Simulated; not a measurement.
# Y_Ga (0) in a 72-atom cell of GaN (P6_3mc)

Aim: the structure, spin and electronic states of Y_Ga in GaN (P6_3mc) with charge 0. The model is a cell of 72 host atoms with 1 Ga taken out and 1 Y put in.

Main program and level: unnamed code; plane-wave PAW DFT, r2SCAN; relaxation and single points of a defect supercell.

**1. The structure**

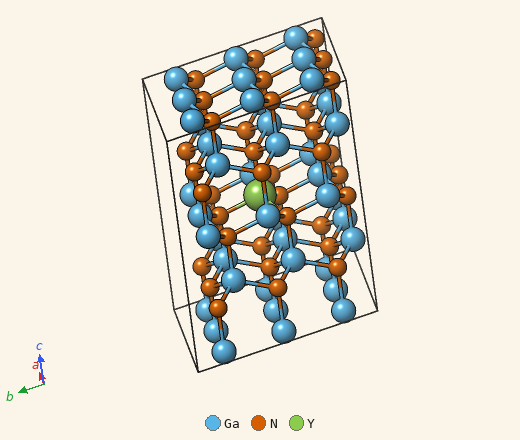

The starting structure, seen from a free direction (gallium blue, nitrogen orange, yttrium green). Some periodic images of atoms are drawn too.

The cell holds 72 atoms: 35 Ga, 36 N and 1 Y. Its edges and angles: a = 9.550 Å, b = 9.550 Å, c = 10.368 Å, α = 90.0°, β = 90.0°, γ = 120.0°. It derives from GaN (space group P6_3mc). Nearest the centre at fractional (0.444, 0.556, 0.500): Y34 at 0.00 Å, N11 at 1.95 Å, N43 at 1.95 Å, N35 at 1.95 Å, N40 at 1.95 Å, Ga9 at 3.18 Å, Ga13 at 3.18 Å, Ga41 at 3.18 Å.

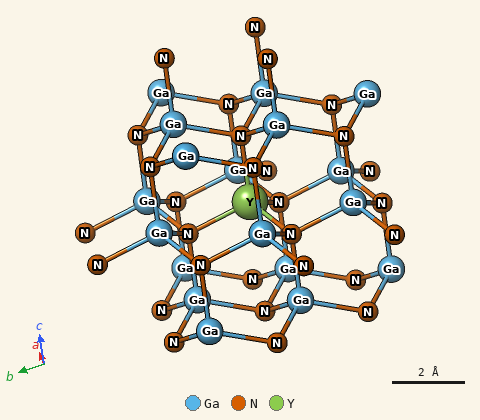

The atoms within 5 Å of the centre.

Coordinates:

```xyz
72
Lattice="9.5498 0.0000 0.0000 -4.7749 8.2704 0.0000 0.0000 0.0000 10.3677" Properties=species:S:1:pos:R:3 pbc="T T T"
Ga    1.5916    0.9189    2.5873
Ga    0.0000    1.8379    5.1792
N     1.5916    0.9189    4.5405
N     0.0000    1.8379    1.9486
Ga    1.5916    0.9189    7.7711
Ga    0.0000    1.8379   10.3630
N     1.5916    0.9189    9.7243
N     0.0000    1.8379    7.1324
Ga    0.0000    3.6757    2.5873
Ga   -1.5916    4.5947    5.1792
N     0.0000    3.6757    4.5405
N    -1.5916    4.5947    1.9486
Ga    0.0000    3.6757    7.7711
Ga   -1.5916    4.5947   10.3630
N     0.0000    3.6757    9.7243
N    -1.5916    4.5947    7.1324
Ga   -1.5916    6.4325    2.5873
Ga   -3.1833    7.3515    5.1792
N    -1.5916    6.4325    4.5405
N    -3.1833    7.3515    1.9486
Ga   -1.5916    6.4325    7.7711
Ga   -3.1833    7.3515   10.3630
N    -1.5916    6.4325    9.7243
N    -3.1833    7.3515    7.1324
Ga    4.7749    0.9189    2.5873
Ga    3.1833    1.8379    5.1792
N     4.7749    0.9189    4.5405
N     3.1833    1.8379    1.9486
Ga    4.7749    0.9189    7.7711
Ga    3.1833    1.8379   10.3630
N     4.7749    0.9189    9.7243
N     3.1833    1.8379    7.1324
Ga    3.1833    3.6757    2.5873
Y     1.5916    4.5947    5.1792
N     3.1833    3.6757    4.5405
N     1.5916    4.5947    1.9486
Ga    3.1833    3.6757    7.7711
Ga    1.5916    4.5947   10.3630
N     3.1833    3.6757    9.7243
N     1.5916    4.5947    7.1324
Ga    1.5916    6.4325    2.5873
Ga    0.0000    7.3515    5.1792
N     1.5916    6.4325    4.5405
N     0.0000    7.3515    1.9486
Ga    1.5916    6.4325    7.7711
Ga    0.0000    7.3515   10.3630
N     1.5916    6.4325    9.7243
N     0.0000    7.3515    7.1324
Ga    7.9582    0.9189    2.5873
Ga    6.3665    1.8379    5.1792
N     7.9582    0.9189    4.5405
N     6.3665    1.8379    1.9486
Ga    7.9582    0.9189    7.7711
Ga    6.3665    1.8379   10.3630
N     7.9582    0.9189    9.7243
N     6.3665    1.8379    7.1324
Ga    6.3665    3.6757    2.5873
Ga    4.7749    4.5947    5.1792
N     6.3665    3.6757    4.5405
N     4.7749    4.5947    1.9486
Ga    6.3665    3.6757    7.7711
Ga    4.7749    4.5947   10.3630
N     6.3665    3.6757    9.7243
N     4.7749    4.5947    7.1324
Ga    4.7749    6.4325    2.5873
Ga    3.1833    7.3515    5.1792
N     4.7749    6.4325    4.5405
N     3.1833    7.3515    1.9486
Ga    4.7749    6.4325    7.7711
Ga    3.1833    7.3515   10.3630
N     4.7749    6.4325    9.7243
N     3.1833    7.3515    7.1324
```

Known beforehand: the electronic dielectric constant, (5.83, 5.83, 6.02), and the static one, (10.10, 10.10, 11.19), computed on the host (DFPT, PBEsol, on the r2SCAN cell), and a cell off the functional's own equilibrium shifts the ionic part.

The cell's shortest repeat is 9.5 Å.

**2. Relaxation, r2SCAN**

Each atom starts 0.05 Å or so off its site in a random direction: a symmetric start keeps its symmetry, and would miss off-centre moves and Jahn–Teller distortions. Forces are taken at one point at (¼, ¼, ¼).

File q0.relax/input.yaml:

```yaml
crystal:
  lattice:
    - [3.18327254, 0.0, 0.0]
    - [-1.59163627, 2.75679489, 0.0]
    - [0.0, 0.0, 5.18383161]
  atoms:
    - { symbol: Ga, position: [0.66666667, 0.33333333, 0.49910624] }
    - { symbol: Ga, position: [0.33333333, 0.66666667, 0.99910624] }
    - { symbol: "N", position: [0.66666667, 0.33333333, 0.87589376] }
    - { symbol: "N", position: [0.33333333, 0.66666667, 0.37589376] }
  supercell: [3, 3, 2]
  defects: [{ substitution: { at: 33, symbol: "Y" } }]
basis:
  ecutwfc: 500
  xc_grid: 2
hamiltonian:
  xc: r2scan
  pseudopotentials: { kind: paw, paw: { folder: soft_1 } }
kpoints:
  mp_grid: { grid: [1, 1, 1], shift: [0.25, 0.25, 0.25] }
scf:
  occupations: { method: fixed }
  max_iter: 100
output:
  forces: true
  charged_corrections: { epsilon: [5.83, 5.83, 6.02], static_epsilon: [10.1, 10.1, 11.19] }
relax:
  f_tol: 0.02
  max_steps: 80
  random_displacement: { amplitude: 0.05, seed: 985 }
checkpoint:
  write: "../q0.relax.run"
  compress: false
  write_wavefunctions: true
  write_every: 100000
```

Command:

```bash
$ dft run input.yaml --threads 8 --pin off --max-ram 15073MiB --backend cpu --events-out ev --progress --plain --runs-dir out
```

Numbers of over 12 decimals in the logs are rounded to 6 here.

The log of the run:

```text
[... repeated set-up lines and file paths are left out, and long positions are rounded to six places ...]
Engine: dft, aarch64-unknown-linux-gnu
Pseudopotentials: kind: paw
Pseudopotential: Ga, paw, valence charge 13, recommended cutoff 500 eV (meta_gga), soft_1/Ga.paw
Pseudopotential: N, paw, valence charge 5, recommended cutoff 500 eV (meta_gga), soft_1/N.paw
Pseudopotential: Y, paw, valence charge 11, recommended cutoff 500 eV (meta_gga), soft_1/Y.paw
Functional definition: r2SCAN
  parameter k0 = 0.174
  parameter k1 = 0.065
  parameter a1 = 4.9479
  exchange = r2scan_x(k0 = k0, k1 = k1, a1 = a1)
  correlation = r2scan_c
Crystal: 72 atoms, lattice volume = 818.845 Å³
Basis set: ecut = 500 eV, 20899 PW (Γ), exchange–correlation on 144×144×160 points (8 copies of the dense FFT grid, shifted against one another)
Bands: 395, of which v1, the nominal top of the filled ones, is band 323 counted from 1 (322 counted from 0)
Symmetry: 1 space group operations
k-points: 1
Non-local potential: Ga, projectors of the file, l = 0: 2, l = 1: 2, l = 2: 3, l = 3: 1
Non-local potential: N, projectors of the file, l = 0: 2, l = 1: 2, l = 2: 1
Non-local potential: Y, projectors of the file, l = 0: 3, l = 1: 2, l = 2: 2, l = 3: 1
PAW form: soft (Blöchl's): semilocal exchange-correlation on the pseudo side does not see the compensation charge
PAW frozen core: Ga, regenerated for the run's functional (the file was generated under x = pbe(κ = 0.804, μ = 0.219515), c = pbe(β = 0.066725))
PAW frozen core: N, regenerated for the run's functional (the file was generated under x = pbe(κ = 0.804, μ = 0.219515), c = pbe(β = 0.066725))
PAW frozen core: Y, regenerated for the run's functional (the file was generated under x = pbe(κ = 0.804, μ = 0.219515), c = pbe(β = 0.066725))
PAW one-centre angular grid: Ga, 590 points (default); XC on 160 Gauss nodes
PAW one-centre angular grid: N, 302 points (default); XC on 160 Gauss nodes
PAW one-centre angular grid: Y, 590 points (default); XC on 160 Gauss nodes
Initial density: superposition of atomic densities (chi_scale 0.1, normalization cell, long waves kept (reshape's long-wave potential 0.16 eV rms))
Initial wavefunctions: pseudopotential atomic-orbital guess
Functional: x = r2scan, c = r2scan; τ floored in thin density (d = 2e-4 eV/Å³)
SCF iter   1: F=—  HF=-150438.222767 eV  |F-HF|=—  |Δ(HF+E_count)|=         —  Δρ=1.17e-1  dr2=1.01e2  dr2_τ=1.11e1  ethr=3.10e-3  ⟨swp⟩=5.0  Hψ=1056  notcnv=0  defer=68
preconditioner: auto → Resta (q_TF=auto, 2.623 Å⁻¹)  ε∞=4.5  [insulator: Δε(μ)=4.185 eV  Ē_g=17.722 eV  n_scr=236 (ndim 8)  ℏωp=32.9 eV  f_vac=0.000  ε∞_Penn≈4.5]
SCF iter   2: F=—  HF=-150416.628510 eV  |F-HF|=—  |Δ(HF+E_count)|=    2.16e1  Δρ=5.23e-2  dr2=1.52e1  dr2_τ=1.39e0  ethr=3.10e-3  ⟨swp⟩=3.0  Hψ=763  notcnv=0  defer=69
SCF iter   3: F=—  HF=-150417.353459 eV  |F-HF|=—  |Δ(HF+E_count)|=   7.25e-1  Δρ=1.76e-2  dr2=2.09e0  dr2_τ=1.74e-1  ethr=2.36e-3  ⟨swp⟩=3.0  Hψ=1095  notcnv=0  defer=66
SCF iter   4: F=—  HF=-150417.271791 eV  |F-HF|=—  |Δ(HF+E_count)|=   8.17e-2  Δρ=3.84e-3  dr2=9.85e-2  dr2_τ=8.13e-3  ethr=3.23e-4  ⟨swp⟩=2.0  Hψ=655  notcnv=0  defer=69
SCF iter   5: F=—  HF=-150417.324065 eV  |F-HF|=—  |Δ(HF+E_count)|=   5.23e-2  Δρ=2.40e-3  dr2=3.03e-2  dr2_τ=1.98e-3  ethr=1.52e-5  ⟨swp⟩=3.0  Hψ=648  notcnv=0  defer=70
SCF iter   6: F=—  HF=-150417.307208 eV  |F-HF|=—  |Δ(HF+E_count)|=   1.69e-2  Δρ=3.92e-4  dr2=1.57e-3  dr2_τ=9.19e-5  ethr=4.69e-6  ⟨swp⟩=2.0  Hψ=650  notcnv=0  defer=70
SCF iter   7: F=—  HF=-150417.307652 eV  |F-HF|=—  |Δ(HF+E_count)|=   4.44e-4  Δρ=1.69e-4  dr2=2.04e-4  dr2_τ=3.41e-5  ethr=2.43e-7  ⟨swp⟩=2.0  Hψ=718  notcnv=0  defer=70
SCF iter   8: F=—  HF=-150417.307650 eV  |F-HF|=—  |Δ(HF+E_count)|=   1.97e-6  Δρ=6.15e-5  dr2=2.72e-5  dr2_τ=2.04e-6  ethr=3.15e-8  ⟨swp⟩=2.0  Hψ=651  notcnv=0  defer=70
SCF iter   9: F=-150417.307665 eV  HF=-150417.307668 eV  |F-HF|=2.77e-6  |Δ(HF+E_count)|=   1.83e-5  Δρ=2.34e-5  dr2=4.98e-6  dr2_τ=4.75e-7  ethr=1.55e-9  ⟨swp⟩=4.0  Hψ=1074  notcnv=0
SCF 1 converged in 9 iterations: F = -150417.307665 eV  dr2 = 4.98e-6
  greatest PAW one-centre occupation: 0.997 electrons in one spin orbital (limit 2), on the Y atom at site 33 (counted from 0), in its partial waves of l = 0
relax step   1: F+E_penalty+E_count = -150417.30766533 eV  Δ(F+E_penalty+E_count) = +0.000e0 eV  max|allowed force component| = 6.328e0 eV/Å  Δτ_max = 0.0000 Å  (9 SCF iters, dr2 threshold 1.00e-5 eV, accepted)
[... the SCF cycles and remarks between the steps are left out from here to the last step ...]
relax step   2: F+E_penalty+E_count = -150421.13106135 eV  Δ(F+E_penalty+E_count) = -3.823e0 eV  max|allowed force component| = 1.150e0 eV/Å  Δτ_max = 0.1962 Å  (6 SCF iters, dr2 threshold 1.00e-4 eV, accepted)
relax step   3: F+E_penalty+E_count = -150421.78253869 eV  Δ(F+E_penalty+E_count) = -6.515e-1 eV  max|allowed force component| = 2.475e-1 eV/Å  Δτ_max = 0.0620 Å  (6 SCF iters, dr2 threshold 8.27e-5 eV, accepted)
relax step   4: F+E_penalty+E_count = -150421.79503480 eV  Δ(F+E_penalty+E_count) = -1.250e-2 eV  max|allowed force component| = 2.836e-2 eV/Å  Δτ_max = 0.0119 Å  (6 SCF iters, dr2 threshold 3.83e-6 eV, accepted)
SCF iter   1: F=—  HF=-150421.794718 eV  |F-HF|=—  |Δ(HF+E_count)|=         —  Δρ=3.88e-4  dr2=4.67e-4  dr2_τ=1.45e-3  ethr=8.58e-7  ⟨swp⟩=4.0  Hψ=891  notcnv=0  defer=70
SCF iter   2: F=—  HF=-150421.795149 eV  |F-HF|=—  |Δ(HF+E_count)|=   4.31e-4  Δρ=2.03e-4  dr2=1.22e-4  dr2_τ=3.18e-6  ethr=7.23e-8  ⟨swp⟩=2.0  Hψ=754  notcnv=0  defer=66
SCF iter   3: F=—  HF=-150421.795154 eV  |F-HF|=—  |Δ(HF+E_count)|=   4.40e-6  Δρ=3.77e-5  dr2=1.29e-5  dr2_τ=1.83e-6  ethr=1.90e-8  ⟨swp⟩=2.0  Hψ=650  notcnv=0  defer=66
SCF iter   4: F=—  HF=-150421.795688 eV  |F-HF|=—  |Δ(HF+E_count)|=   5.35e-4  Δρ=1.63e-5  dr2=1.79e-6  dr2_τ=3.14e-7  ethr=2.00e-9  ⟨swp⟩=2.0  Hψ=621  notcnv=0  defer=66
SCF iter   5: F=—  HF=-150421.795689 eV  |F-HF|=—  |Δ(HF+E_count)|=   2.43e-7  Δρ=6.62e-6  dr2=3.64e-7  dr2_τ=1.01e-8  ethr=2.77e-10  ⟨swp⟩=2.0  Hψ=649  notcnv=0  defer=66
SCF iter   6: F=-150421.795689 eV  HF=-150421.795689 eV  |F-HF|=5.64e-8  |Δ(HF+E_count)|=   5.66e-8  Δρ=2.57e-6  dr2=4.73e-8  dr2_τ=2.31e-9  ethr=1.55e-11  ⟨swp⟩=4.0  Hψ=1051  notcnv=0
SCF 5 converged in 6 iterations: F = -150421.795689 eV  dr2 = 4.73e-8
relax step   5: F+E_penalty+E_count = -150421.79568856 eV  Δ(F+E_penalty+E_count) = -6.538e-4 eV  max|allowed force component| = 8.102e-3 eV/Å  Δτ_max = 0.0031 Å  (6 SCF iters, accepted)
NSCF: frozen V_eff on 1 k-points
the band table was solved once a step of the walk had ended and its energy, with any forces and stress, was formed, with the checks that follow a solve (1562 applications of the Hamiltonian). They found nothing against the state; [...]
iter 1 solved again at ethr=7.33e-12 eV; its pass at ethr=3.10e-3 eV (dr2=4.74e-8 eV) is discarded
SCF iter   1: F=—  HF=-150421.795689 eV  |F-HF|=—  |Δ(HF+E_count)|=         —  Δρ=2.57e-6  dr2=4.74e-8  dr2_τ=2.32e-9  ethr=7.33e-12  ⟨swp⟩=1.0  Hψ=1099  notcnv=0
SCF iter   2: F=-150421.795689 eV  HF=-150421.795689 eV  |F-HF|=2.91e-11  |Δ(HF+E_count)|=   1.93e-8  Δρ=1.16e-6  dr2=1.21e-8  dr2_τ=5.36e-10  ethr=7.33e-12  ⟨swp⟩=3.0  Hψ=1041  notcnv=0
SCF 6 converged in 2 iterations: F = -150421.795689 eV  dr2 = 1.21e-8
NSCF: frozen V_eff on 1 k-points
the band table was solved once a step of the walk had ended and its energy, with any forces and stress, was formed, with the checks that follow a solve (1121 applications of the Hamiltonian). They found nothing against the state; [...]
SCF converged after 2 iterations
Free energy (F): -150421.795689 eV
Harris-Foulkes:  -150421.795689 eV  (|F-HF|=2.91e-11)
Internal energy: -150421.795689 eV  (E = F + TS)
E sigma→0 (E₀):  -150421.795689 eV
Fermi energy:    9.393121 eV
--- Per-component energies (eV) ---
  E_band       = -504.738105
  E_kinetic    = 8885.257417
  E_local      = -50382.306782  (includes V_loc(G=0)·N_el)
  E_nonlocal   = -1793.143515
  E_hartree    = 31805.468389
  E_xc         = -4297.858834
  E_vxc        = -5228.570743  (∫ρ·V_xc dr)
  E_paw        = -77913.553113  (= ΣΔE_a)
  E_vpaw       = -15882.043683  (= ΣTr[D̂ρ^β])
  E_aug_tail   = 0.000858  (compensation charges beyond the density's cutoff)
  E_vtau       = 285.132128  (kinetic-family band-sum trace: ∫τ·v_τ [+ j·A + Jᵃ·Aᵃ] dr)
  E_ewald      = -56701.584537
  E_core_change = -24.075572  (= ΣΔE_core)
  E_smearing   = -0.000000  (= −TS)
  E_closure    = -0.000000  (closes the sum)
  Σ components = -150421.795689   (vs F -150421.795689, Δ=0.00e0)
--- Forces (eV/Å), atoms counted from 1 ---
  atom   1  Ga    -0.00046622     0.00074430     0.00589148
  atom   2  Ga    -0.00170009     0.00186032     0.00054440
  [... 6 atoms left out ...]
  atom   9  Ga    -0.00223694    -0.00397043     0.00323680
  [... 1 atom left out ...]
  atom  11  N     -0.00551220    -0.00552418    -0.00246578
  [... 1 atom left out ...]
  atom  13  Ga     0.00066613    -0.00098342     0.00052569
  [... 19 atoms left out ...]
  atom  33  Ga     0.00064577    -0.00053651    -0.00076874
  atom  34  Y      0.00121861    -0.00780614    -0.00798843
  atom  35  N      0.00402083     0.00075764     0.00048378
  [... 4 atoms left out ...]
  atom  40  N      0.00191261     0.00261975    -0.00006146
  atom  41  Ga    -0.00120409     0.00588519     0.00110707
  [... 1 atom left out ...]
  atom  43  N      0.00165437    -0.00085063     0.00583713
  [... 1 atom left out ...]
  atom  45  Ga     0.00039159    -0.00465225     0.00512941
  [... 27 atoms left out ...]
  max |Σ_I F_I| component: 8.65e-3 eV/Å
--- Band table (eV) ---
  k-point 0: bands = ["-31.5908", "-11.4777", "-11.4719", "-11.4156", [... 387 left out ...] "18.7196", "18.7946", "18.8236", "18.8818"]
--- Relaxed structure (5 steps of the walk, 5 accepted, 0 SCFs on fresh bases) ---
  F+E_penalty+E_count = -150421.79568856 eV   max|allowed force component| = 8.102e-3 eV/Å
  atoms:
    - { symbol: Ga, position: [0.222349, 0.110510, 0.249717] }
    - { symbol: Ga, position: [0.106353, 0.219200, 0.499301] }
    [... 6 atoms left out ...]
    - { symbol: Ga, position: [0.216690, 0.441352, 0.245672] }
    [... 1 atom left out ...]
    - { symbol: N, position: [0.197506, 0.432638, 0.429953] }
    [... 1 atom left out ...]
    - { symbol: Ga, position: [0.220181, 0.442981, 0.756027] }
    [... 19 atoms left out ...]
    - { symbol: Ga, position: [0.558985, 0.440788, 0.245301] }
    - { symbol: Y, position: [0.445479, 0.554888, 0.497976] }
    - { symbol: N, position: [0.568469, 0.431281, 0.429820] }
    [... 4 atoms left out ...]
    - { symbol: N, position: [0.444788, 0.555072, 0.709303] }
    - { symbol: Ga, position: [0.558561, 0.783217, 0.245635] }
    [... 1 atom left out ...]
    - { symbol: N, position: [0.567484, 0.802841, 0.429843] }
    [... 1 atom left out ...]
    - { symbol: Ga, position: [0.556876, 0.779704, 0.756044] }
    [... 27 atoms left out ...]
```

Run time: 91 s. Hardware: 8 threads of Arm Neoverse V2, shared host; peak memory 2.9 GiB.

Relaxation path:

```csv
step,energy less that of the first step (eV),largest force component (eV/Å)
1,0.0000,6.3276
2,-3.8234,1.1502
3,-4.4749,0.2475
4,-4.4874,0.0284
5,-4.4880,0.0081
```

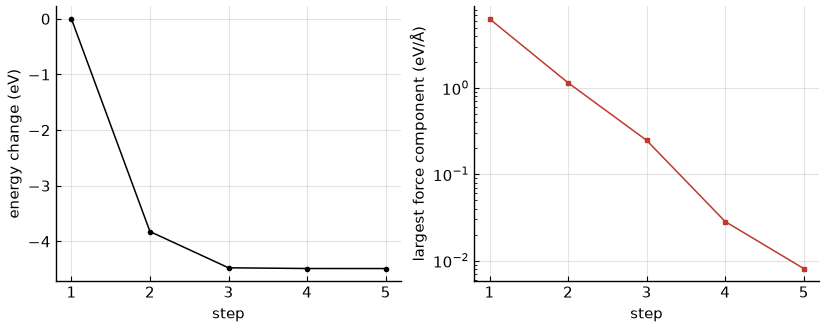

Energy and largest force along the relaxation.

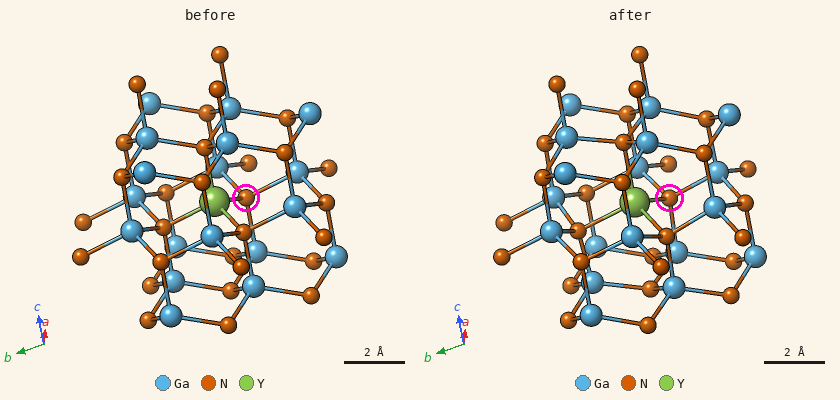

Before and after: the atoms that start within 5 Å of the centre. N35, which moves most, is ringed if it is among them.

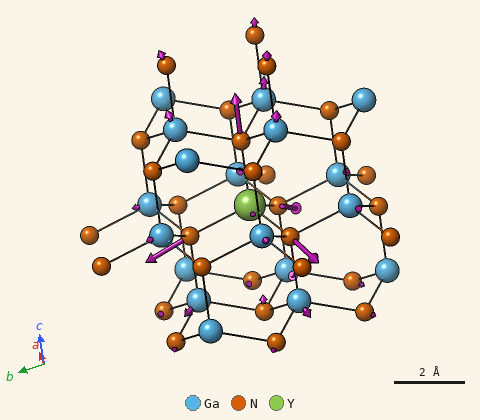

Displacements in the relaxation from the typed sites near the centre, exaggerated, the mean shift taken out; the longest in the cell stands for 0.23 Å.

The atoms that moved most (Å, from the sites as typed, ahead of the random displacement, the mean shift of all atoms taken out):

```
atom      dx      dy      dz  length
 N35   0.184  -0.107  -0.087   0.230
 N43  -0.008   0.209  -0.086   0.227
 N11  -0.182  -0.096  -0.085   0.222
 N40   0.004  -0.002   0.219   0.219
Ga33   0.048  -0.028  -0.046   0.073
Ga37   0.020  -0.012   0.066   0.070
Ga45   0.002   0.018   0.065   0.067
Ga13  -0.014  -0.010   0.065   0.067
```

The largest force component ends at 0.0081 eV/Å, within the tolerance of 0.02 eV/Å. The energy fell by 4.49 eV, counted from the randomly displaced start.

Neighbours of Y34 at the end:

```
atom  distance (Å)
 N35         2.158
 N11         2.169
 N43         2.169
 N40         2.191
 N36         3.163
Ga58         3.212
Ga26         3.214
Ga66         3.219
 Ga2         3.222
Ga33         3.226
Ga41         3.227
 Ga9         3.228
Ga42         3.230
Ga10         3.232
Ga37         3.253
Ga45         3.258
```

[end of part 1 of 2]

[Logs are printed without paths, hosts, clocks, repeated set-up lines and the standing remarks that a program may print on its own settings, such as how far it seeks lower states.]

[Hosts, paths, dates, database ids (printed as entryN), source tags and the programs' standing remarks are cut or masked in the printed files.]

[A defect's name tells the site on which it was built; relaxed atoms can leave that site.]

[For some hosts the program warned that the k-mesh of the response run may be too coarse for force constants and the static dielectric constant; such warnings are not shown here.]
